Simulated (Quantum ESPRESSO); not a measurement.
# Bands by layer and vacuum level of monolayer HfNCl, strain -4 %, part 3 of 3

Aim: the bands that angle-resolved photoemission would see on monolayer HfNCl, strain -4 %, and the vacuum level. Spin–orbit coupling is left out of the bands unless a step names it.

Quantum ESPRESSO 7.5; DFT, PBEsol, plane waves, ultrasoft GBRV pseudopotentials, scalar-relativistic.

So far, gap on the k-mesh (eV): step 2 (relaxation) 2.41.

### Step 5. Bands by layer

The bands are solved at chosen points on the fixed potential, and their plane-wave coefficients give each state's share by layer.

bands.in reads:

```
&control
  calculation = 'bands'
  prefix = 'pes'
  outdir = './tmp'
  pseudo_dir = './pp'
  verbosity = 'high'
/
&system
  ibrav = 0
  nat = 6
  ntyp = 3
  ecutwfc = 40.0
  ecutrho = 200.0
  occupations = 'smearing'
  nbnd = 32
  smearing = 'fd'
  degauss = 0.00147
/
&electrons
  conv_thr = 3.6e-08
  mixing_beta = 0.3
  electron_maxstep = 120
  mixing_mode = 'local-TF'
  diago_full_acc = .true.
/
ATOMIC_SPECIES
Cl 35.4500 cl_pbesol_v1.4.uspp.F.UPF
Hf 178.4900 hf_pbesol_v1.uspp.F.UPF
N 14.0070 n_pbesol_v1.2.uspp.F.UPF
CELL_PARAMETERS angstrom
 3.422003270 0.000000000 0.000000000
 -1.711001630 2.963540380 0.000000000
 0.000000000 0.000000000 21.205206340
ATOMIC_POSITIONS crystal
Cl 0.333333330 0.666666670 0.649773270
Hf 0.666666670 0.333333330 0.563707550
N 0.000000000 0.000000000 0.540164970
N 0.666666670 0.333333330 0.459835030
Hf 0.000000000 0.000000000 0.436292450
Cl 0.333333330 0.666666670 0.350226730
K_POINTS crystal
48
 0.33333333 0.33333333 0.00000000 1
 0.31666667 0.31666667 0.00000000 1
 0.30000000 0.30000000 0.00000000 1
 0.28333333 0.28333333 0.00000000 1
 0.26666667 0.26666667 0.00000000 1
 0.25000000 0.25000000 0.00000000 1
 ! [... 40 more points ...]
 0.36666667 0.26666667 0.00000000 1
 0.35000000 0.30000000 0.00000000 1
```

The run is started by

```console
> OMP_NUM_THREADS=1 mpirun -n 4 pw.x -nk 4 -in bands.in > bands.out
```

Log:

```text
[banner, memory and clock lines left out]
Program PWSCF v.7.5 starts

          URL

     Atomic positions and unit cell read from directory:
     ./tmp/pes.save/

     Message from routine setup:
     using ibrav=0 with symmetry is DISCOURAGED, use correct ibrav instead

     G-vector sticks info

     bravais-lattice index     =            0
     lattice parameter (alat)  =       6.4666  a.u.
     unit-cell volume          =    1451.2104 (a.u.)^3
     number of atoms/cell      =            6
     number of atomic types    =            3
     number of electrons       =        48.00
     number of Kohn-Sham states=           32
     kinetic-energy cutoff     =      40.0000  Ry
     charge density cutoff     =     200.0000  Ry
     Exchange-correlation= SLA  PW   PSX  PSC
                           (   1   4  10   8   0   0   0)

     celldm(1)=   6.466649  celldm(2)=   0.000000  celldm(3)=   0.000000
     celldm(4)=   0.000000  celldm(5)=   0.000000  celldm(6)=   0.000000

     crystal axes: (cart. coord. in units of alat)
               a(1) = (   1.000000   0.000000   0.000000 )
               a(2) = (  -0.500000   0.866025   0.000000 )
               a(3) = (   0.000000   0.000000   6.196723 )

     reciprocal axes: (cart. coord. in units 2 pi/alat)
               b(1) = (  1.000000  0.577351 -0.000000 )
               b(2) = (  0.000000  1.154701  0.000000 )
               b(3) = (  0.000000 -0.000000  0.161376 )

     PseudoPot. # 1 for Cl read from file:
     ./pp/cl_pbesol_v1.4.uspp.F.UPF
     Pseudo is Ultrasoft + core correction, Zval =  7.0
     Generated by new atomic code, or converted to UPF format
     Using radial grid of  909 points,  6 beta functions with:
                l(1) =   0
                l(2) =   0
                l(3) =   1
                l(4) =   1
                l(5) =   2
                l(6) =   2
     Q(r) pseudized with  8 coefficients,  rinner =    1.300   1.300   1.300
                                                       1.300   1.300

     PseudoPot. # 2 for Hf read from file:
     ./pp/hf_pbesol_v1.uspp.F.UPF
     Pseudo is Ultrasoft + core correction, Zval = 12.0
     Generated by new atomic code, or converted to UPF format
     Using radial grid of  921 points,  8 beta functions with:
                l(1) =   0
                l(2) =   0
                l(3) =   0
                l(4) =   1
                l(5) =   1
                l(6) =   2
                l(7) =   2
                l(8) =   3
     Q(r) pseudized with  6 coefficients,  rinner =    1.200   1.200   1.200
                                                       1.200   1.200   1.200
                                                       1.200

     PseudoPot. # 3 for N  read from file:
     ./pp/n_pbesol_v1.2.uspp.F.UPF
     Pseudo is Ultrasoft + core correction, Zval =  5.0
     Generated by new atomic code, or converted to UPF format
     Using radial grid of  729 points,  4 beta functions with:
                l(1) =   0
                l(2) =   0
                l(3) =   1
                l(4) =   1
     Q(r) pseudized with  8 coefficients,  rinner =    0.900   0.900   0.900

     atomic species   valence    mass     pseudopotential
     Cl                7.00    35.45000     Cl( 1.00)
     Hf               12.00   178.49000     Hf( 1.00)
     N                 5.00    14.00700     N ( 1.00)

     12 Sym. Ops., with inversion, found ( 6 have fractional translation)

                                    s                        frac. trans.

      isym =  1     identity

 cryst.   s( 1) = (     1          0          0      )
                  (     0          1          0      )
                  (     0          0          1      )

 cart.    s( 1) = (  1.0000000  0.0000000  0.0000000 )
                  (  0.0000000  1.0000000  0.0000000 )
                  (  0.0000000  0.0000000  1.0000000 )

      isym =  2     180 deg rotation - cart. axis [1,0,0]

 cryst.   s( 2) = (     1          0          0      )    f =(  0.3333333 )
                  (    -1         -1          0      )       ( -0.3333333 )
                  (     0          0         -1      )       (  0.0000000 )

 cart.    s( 2) = (  1.0000000 -0.0000000  0.0000000 )    f =(  0.5000000 )
                  (  0.0000000 -1.0000000  0.0000000 )       ( -0.2886750 )
                  (  0.0000000  0.0000000 -1.0000000 )       (  0.0000000 )

      isym =  3     120 deg rotation - cryst. axis [0,0,1]

 cryst.   s( 3) = (     0          1          0      )
                  (    -1         -1          0      )
                  (     0          0          1      )

 cart.    s( 3) = ( -0.5000000 -0.8660258  0.0000000 )
                  (  0.8660250 -0.5000000  0.0000000 )
                  (  0.0000000  0.0000000  1.0000000 )

      isym =  4     120 deg rotation - cryst. axis [0,0,-1]

 cryst.   s( 4) = (    -1         -1          0      )
                  (     1          0          0      )
                  (     0          0          1      )

 cart.    s( 4) = ( -0.5000000  0.8660258  0.0000000 )
                  ( -0.8660250 -0.5000000  0.0000000 )
                  (  0.0000000  0.0000000  1.0000000 )

      isym =  5     180 deg rotation - cryst. axis [0,1,0]

 cryst.   s( 5) = (    -1         -1          0      )    f =(  0.3333333 )
                  (     0          1          0      )       ( -0.3333333 )
                  (     0          0         -1      )       (  0.0000000 )

 cart.    s( 5) = ( -0.5000000 -0.8660258  0.0000000 )    f =(  0.5000000 )
                  ( -0.8660250  0.5000000  0.0000000 )       ( -0.2886750 )
                  (  0.0000000  0.0000000 -1.0000000 )       (  0.0000000 )

      isym =  6     180 deg rotation - cryst. axis [1,1,0]

 cryst.   s( 6) = (     0          1          0      )    f =(  0.3333333 )
                  (     1          0          0      )       ( -0.3333333 )
                  (     0          0         -1      )       (  0.0000000 )

 cart.    s( 6) = ( -0.5000000  0.8660258  0.0000000 )    f =(  0.5000000 )
                  (  0.8660250  0.5000000  0.0000000 )       ( -0.2886750 )
                  (  0.0000000  0.0000000 -1.0000000 )       (  0.0000000 )

      isym =  7     inversion

 cryst.   s( 7) = (    -1          0          0      )    f =(  0.3333333 )
                  (     0         -1          0      )       ( -0.3333333 )
                  (     0          0         -1      )       (  0.0000000 )

 cart.    s( 7) = ( -1.0000000 -0.0000000  0.0000000 )    f =(  0.5000000 )
                  (  0.0000000 -1.0000000  0.0000000 )       ( -0.2886750 )
                  (  0.0000000  0.0000000 -1.0000000 )       (  0.0000000 )

[...]
5        Hf     tau(   5) = (  0.0000000  0.0000000  0.4362924  )
         6        Cl     tau(   6) = (  0.3333333  0.6666667  0.3502267  )

     number of k points=    48  Fermi-Dirac smearing, width (Ry)=  0.0015
                       cart. coord. in units 2pi/alat
        k(    1) = (   0.3333333   0.5773505   0.0000000), wk =   0.0416667
        k(    2) = (   0.3166667   0.5484830   0.0000000), wk =   0.0416667
        k(    3) = (   0.3000000   0.5196155   0.0000000), wk =   0.0416667
        k(    4) = (   0.2833333   0.4907480   0.0000000), wk =   0.0416667
        k(    5) = (   0.2666667   0.4618804   0.0000000), wk =   0.0416667
        k(    6) = (   0.2500000   0.4330129   0.0000000), wk =   0.0416667
        k(    7) = (   0.2333333   0.4041454   0.0000000), wk =   0.0416667
        k(    8) = (   0.2166667   0.3752779   0.0000000), wk =   0.0416667
        k(    9) = (   0.2000000   0.3464103   0.0000000), wk =   0.0416667
        k(   10) = (   0.1833333   0.3175428   0.0000000), wk =   0.0416667
        k(   11) = (   0.1666667   0.2886753   0.0000000), wk =   0.0416667
        k(   12) = (   0.1500000   0.2598077   0.0000000), wk =   0.0416667
        k(   13) = (   0.1333333   0.2309402   0.0000000), wk =   0.0416667
        k(   14) = (   0.1166667   0.2020727   0.0000000), wk =   0.0416667
        k(   15) = (   0.1000000   0.1732052   0.0000000), wk =   0.0416667
        k(   16) = (   0.0833333   0.1443376   0.0000000), wk =   0.0416667
[...]
cryst. coord.
[...]
k(   41) = (   0.4666667   0.0666667   0.0000000), wk =   0.0416667
        k(   42) = (   0.4500000   0.1000000   0.0000000), wk =   0.0416667
        k(   43) = (   0.4333333   0.1333333   0.0000000), wk =   0.0416667
        k(   44) = (   0.4166667   0.1666667   0.0000000), wk =   0.0416667
        k(   45) = (   0.4000000   0.2000000   0.0000000), wk =   0.0416667
        k(   46) = (   0.3833333   0.2333333   0.0000000), wk =   0.0416667
        k(   47) = (   0.3666667   0.2666667   0.0000000), wk =   0.0416667
        k(   48) = (   0.3500000   0.3000000   0.0000000), wk =   0.0416667

     Dense  grid:    69511 G-vectors     FFT dimensions: (  30,  30, 192)

     Smooth grid:    49451 G-vectors     FFT dimensions: (  27,  27, 162)

     Dynamical RAM for                 wfc:       3.03 MB

     Dynamical RAM for     wfc (w. buffer):       3.03 MB

     Dynamical RAM for           str. fact:       3.18 MB

     Dynamical RAM for           local pot:       0.00 MB

     Dynamical RAM for          nlocal pot:       9.84 MB

     Dynamical RAM for                qrad:       8.18 MB

     Dynamical RAM for          rho,v,vnew:       7.14 MB

     Dynamical RAM for           G-vectors:       4.35 MB

     Dynamical RAM for          h,s,v(r/c):       0.19 MB

     Dynamical RAM for          <psi|beta>:       0.05 MB

     Dynamical RAM for                 psi:       6.05 MB

     Dynamical RAM for                hpsi:       6.05 MB

     Dynamical RAM for                spsi:       6.05 MB

     Dynamical RAM for      wfcinit/wfcrot:       6.08 MB

     Dynamical RAM for           addusdens:     101.55 MB

     Check: negative core charge=   -0.000017

     The potential is recalculated from file :
     ./tmp/pes.save/charge-density

     negative rho (up, down):  2.510E-01 0.000E+00
     Starting wfcs are   42 randomized atomic wfcs

     Band Structure Calculation
     Davidson diagonalization with overlap

     Computing kpt #:     1  of    12 on this pool

     Computing kpt #:     2  of    12 on this pool

     Computing kpt #:     3  of    12 on this pool

     Computing kpt #:     4  of    12 on this pool

     Computing kpt #:     5  of    12 on this pool

     Computing kpt #:     6  of    12 on this pool

     Computing kpt #:     7  of    12 on this pool

     Computing kpt #:     8  of    12 on this pool

     Computing kpt #:     9  of    12 on this pool

     Computing kpt #:    10  of    12 on this pool

     Computing kpt #:    11  of    12 on this pool

     Computing kpt #:    12  of    12 on this pool

     ethr =  7.50E-11,  avg # of iterations = 52.0

     End of band structure calculation

          k = 0.3333 0.5774 0.0000 (  6186 PWs)   bands (ev):

   -60.0833 -60.0833 -29.1940 -29.1940 -29.0723 -28.9717 -28.8460 -28.8460
   -13.8737 -13.8702 -11.8628 -11.8628  -4.2328  -4.2328  -3.4376  -3.4116
    -3.4116  -2.8129  -2.7833  -1.9419  -1.9419  -0.9454  -0.9454   0.1411
     3.0171   3.9522   5.7468   5.7468   6.9098   7.0777   7.8124   7.8124

          k = 0.3167 0.5485 0.0000 (  6184 PWs)   bands (ev):

   -60.0840 -60.0828 -29.1979 -29.1943 -29.0669 -28.9680 -28.8537 -28.8386
   -13.8766 -13.8736 -11.9127 -11.8220  -4.3411  -4.1311  -3.5458  -3.3872
    -3.2898  -2.8321  -2.8098  -2.0072  -1.8337  -1.0618  -0.8340   0.1392
     3.0418   3.9775   5.7172   5.7836   6.8754   7.0442   7.7022   7.9062

          k = 0.3000 0.5196 0.0000 (  6184 PWs)   bands (ev):

   -60.0849 -60.0825 -29.2049 -29.1957 -29.0534 -28.9579 -28.8619 -28.8311
   -13.8859 -13.8842 -11.9740 -11.7893  -4.4218  -4.0660  -3.6430  -3.3103
    -3.1608  -2.8912  -2.8847  -2.0083  -1.7134  -1.1543  -0.7559   0.1323
     3.1180   4.0537   5.6976   5.8222   6.7754   6.9438   7.6025   7.9649

          k = 0.2833 0.4907 0.0000 (  6172 PWs)   bands (ev):

   -60.0859 -60.0823 -29.2108 -29.1961 -29.0357 -28.9429 -28.8702 -28.8236
   -13.9024 -13.9021 -12.0460 -11.7665  -4.4707  -4.0308  -3.7059  -3.2111
    -3.0820  -2.9603  -2.9583  -1.9579  -1.6118  -1.2094  -0.7145   0.1155
     3.2487   4.1783   5.6827   5.8568   6.6318   6.7922   7.5169   7.9909

          k = 0.2667 0.4619 0.0000 (  6182 PWs)   bands (ev):

[...]
k = 0.2500 0.4330 0.0000 (  6183 PWs)   bands (ev):

[...]
k = 0.2333 0.4041 0.0000 (  6179 PWs)   bands (ev):

[...]
k = 0.2167 0.3753 0.0000 (  6181 PWs)   bands (ev):

[...]
k = 0.2000 0.3464 0.0000 (  6203 PWs)   bands (ev):

[...]
k = 0.1833 0.3175 0.0000 (  6209 PWs)   bands (ev):

[...]
k = 0.1667 0.2887 0.0000 (  6205 PWs)   bands (ev):

[...]
k = 0.1500 0.2598 0.0000 (  6239 PWs)   bands (ev):

[...]
k = 0.1333 0.2309 0.0000 (  6239 PWs)   bands (ev):

[...]
k = 0.1167 0.2021 0.0000 (  6249 PWs)   bands (ev):

[...]
k = 0.1000 0.1732 0.0000 (  6243 PWs)   bands (ev):

[...]
k = 0.0833 0.1443 0.0000 (  6251 PWs)   bands (ev):

[...]
k = 0.4667 0.3464 0.0000 (  6164 PWs)   bands (ev):

[...]
k = 0.4500 0.3753 0.0000 (  6178 PWs)   bands (ev):

[...]
k = 0.4333 0.4041 0.0000 (  6184 PWs)   bands (ev):

[...]
k = 0.4167 0.4330 0.0000 (  6186 PWs)   bands (ev):

[...]
k = 0.4000 0.4619 0.0000 (  6178 PWs)   bands (ev):

[...]
k = 0.3833 0.4907 0.0000 (  6188 PWs)   bands (ev):

[...]
k = 0.3667 0.5196 0.0000 (  6170 PWs)   bands (ev):

   -60.0846 -60.0826 -29.2061 -29.2027 -29.0498 -28.9573 -28.8592 -28.8332
   -13.8833 -13.8826 -11.9597 -11.7963  -4.5210  -3.9872  -3.5823  -3.4460
    -3.0784  -2.8786  -2.8405  -2.0550  -1.7016  -1.2181  -0.6802   0.1291
     3.1098   4.0493   5.6971   5.8176   6.7925   6.9739   7.5176   8.0206

          k = 0.3500 0.5485 0.0000 (  6176 PWs)   bands (ev):

   -60.0840 -60.0829 -29.1967 -29.1966 -29.0663 -28.9679 -28.8531 -28.8391
   -13.8763 -13.8734 -11.9095 -11.8242  -4.3669  -4.1067  -3.5157  -3.4494
    -3.2580  -2.8317  -2.8018  -2.0169  -1.8294  -1.0790  -0.8153   0.1386
     3.0408   3.9769   5.7168   5.7833   6.8782   7.0487   7.6807   7.9235

     XML data file, pseudopotentials, collected wavefunctions

                                        0.00s GPU  (     680 calls)
```

Run time: 43 s. Hardware: 4 MPI ranks of Intel Xeon at 2.70GHz, shared host; 2.8 min of CPU time.

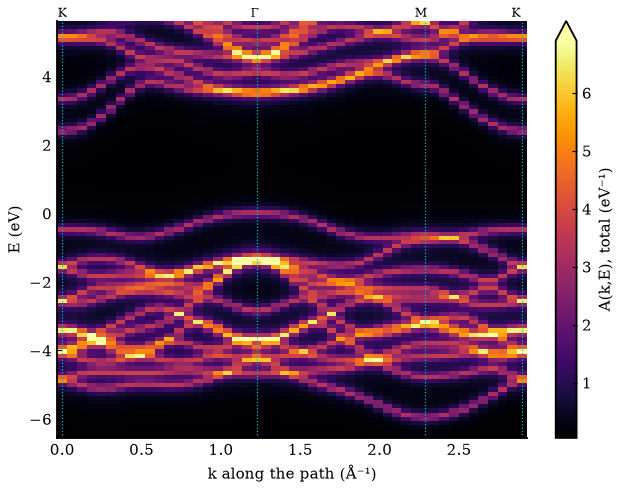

A(k,E), total over k along the path and E. Zero: valence-band maximum.

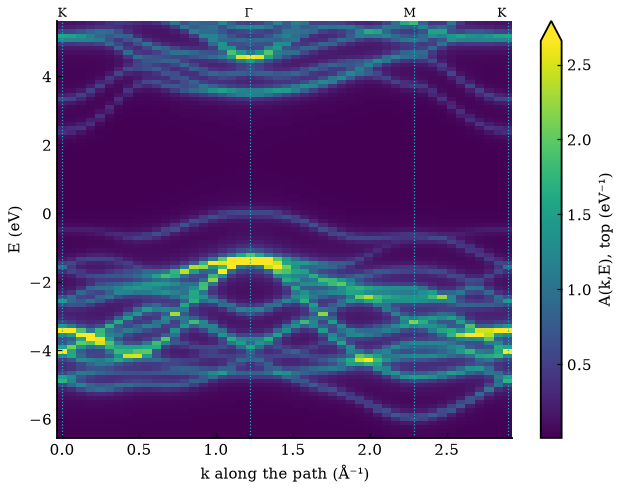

A(k,E), top over k along the path and E. Zero: valence-band maximum.

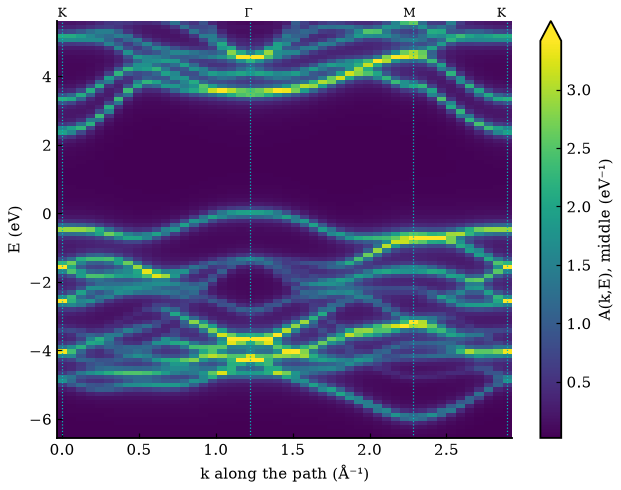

A(k,E), middle over k along the path and E. Zero: valence-band maximum.

Peaks of A(k,E) at the labelled points: for each region the eleven nearest the zero at most, each over 6 % of that point's highest, and the highest may be left out; weight and spread sum the levels within three half widths or 0.3 eV, so near peaks share levels. Peaks of the spectral function, the first 40 of 91 rows:

```csv
point,weight on,E (eV),A (1/eV),weight near the peak,rms spread of levels (eV)
K,total,-4.83,6.511,2,0
K,total,-4.03,9.698,3,0.012
K,total,-3.41,6.6,2,0.015
K,total,-2.55,6.582,2,0
K,total,-1.55,6.501,2,0
K,total,-0.47,3.274,1,0
K,total,2.41,3.25,1,0
K,total,3.35,3.255,1,0
K,total,5.15,6.384,2,0
K,top,-4.83,2.18,0.67,0
K,top,-4.01,3.185,0.975,0.006
K,top,-3.41,2.953,0.914,0.015
K,top,-2.55,1.422,0.425,0
K,top,-1.55,0.999,0.304,0
K,top,-0.47,0.198,0.056,0
K,top,2.41,0.428,0.13,0
K,top,3.35,0.541,0.165,0
K,top,5.15,1.911,0.6,0
K,middle,-4.83,2.151,0.66,0
K,middle,-4.05,3.358,1.049,0.009
K,middle,-3.41,0.693,0.172,0.015
K,middle,-2.55,3.738,1.15,0
K,middle,-1.55,4.503,1.392,0
K,middle,-0.47,2.878,0.888,0
K,middle,2.41,2.394,0.74,0
K,middle,3.35,2.172,0.669,0
K,middle,5.15,2.563,0.801,0
Γ,total,-4.67,3.634,1,0
Γ,total,-4.23,7.019,2,0
Γ,total,-3.91,4.678,3,0.122
Γ,total,-3.65,7.049,3,0.122
Γ,total,-2.83,3.402,1,0
Γ,total,-1.35,12.43,4,0.016
Γ,total,0.01,3.26,1,0
Γ,total,3.53,6.57,2,0
Γ,total,4.13,3.923,1,0
Γ,total,4.55,9.719,3,0.016
Γ,total,5.01,3.84,1,0
Γ,top,-4.67,0.853,0.244,0
Γ,top,-4.23,0.959,0.239,0
```

States with weight above 0.08 nearest the zero at K of the zone, within the window kept, -5.9 to 5.6 eV (levels that the program groups as degenerate share a row):

```csv
E (eV),"weight, total","weight, top","weight, middle"
-4.84,2.00,0.67,0.66
-4.04,1.00,0.05,0.89
-4.02,2.00,0.92,0.16
-3.42,1.00,0.46,0.09
-3.39,1.00,0.46,0.09
-2.55,2.00,0.42,1.15
-1.55,2.00,0.30,1.39
-0.47,1.00,0.06,0.89
2.41,1.00,0.13,0.74
3.35,1.00,0.17,0.67
```

States with weight above 0.08 nearest the zero at Γ of the zone, within the window kept, -5.9 to 5.6 eV (levels that the program groups as degenerate share a row):

```csv
E (eV),"weight, total","weight, top","weight, middle"
-4.24,2.00,0.24,1.52
-3.91,1.00,0.42,0.16
-3.65,2.00,0.28,1.45
-2.84,1.00,0.35,0.29
-1.36,2.00,0.85,0.29
-1.33,2.00,0.89,0.22
0.00,1.00,0.18,0.65
3.53,2.00,0.47,1.06
4.13,1.00,0.21,0.58
4.54,2.00,0.55,0.91
```

States with weight above 0.08 nearest the zero at M of the zone, within the window kept, -5.9 to 5.6 eV (levels that the program groups as degenerate share a row):

```csv
E (eV),"weight, total","weight, top","weight, middle"
-3.82,1.00,0.36,0.28
-3.26,1.00,0.17,0.66
-3.18,1.00,0.17,0.66
-3.14,1.00,0.42,0.16
-2.50,1.00,0.48,0.03
-2.23,1.00,0.38,0.23
-1.64,1.00,0.17,0.66
-0.78,1.00,0.05,0.90
-0.64,1.00,0.14,0.72
3.75,1.00,0.14,0.71
```

### Step 6. Outcome

```json
{"ionisation potential": "6.40 eV", "electron affinity (Kohn–Sham)": "3.99 eV"}
```

In words: The valence top of monolayer HfNCl, strain -4 % lies 6.40 eV below the vacuum and the lowest empty level 3.99 eV. The gap on the path is indirect, from Γ to K. The structure comes from a computed Materials Project entry, not from a measurement. The strain counts from the parent's lattice, not from this functional's own. Spin–orbit coupling is left out, which matters for the heavy atoms here. The affinity uses the Kohn–Sham gap, which is too small, so the true affinity is lower and the true ionisation potential usually higher.

[Logs are printed without paths, hosts, clocks, repeated set-up lines and the standing remarks that a program may print on its own settings, such as how far it seeks lower states.]

[Hosts, paths, dates, database ids (printed as entryN), source tags and the programs' standing remarks are cut or masked in the printed files.]

[Maps of the electrostatic potential energy from the unnamed code leave out the sawtooth potential of an applied field or a dipole correction, so their vacuum need not be flat; work functions include it.]
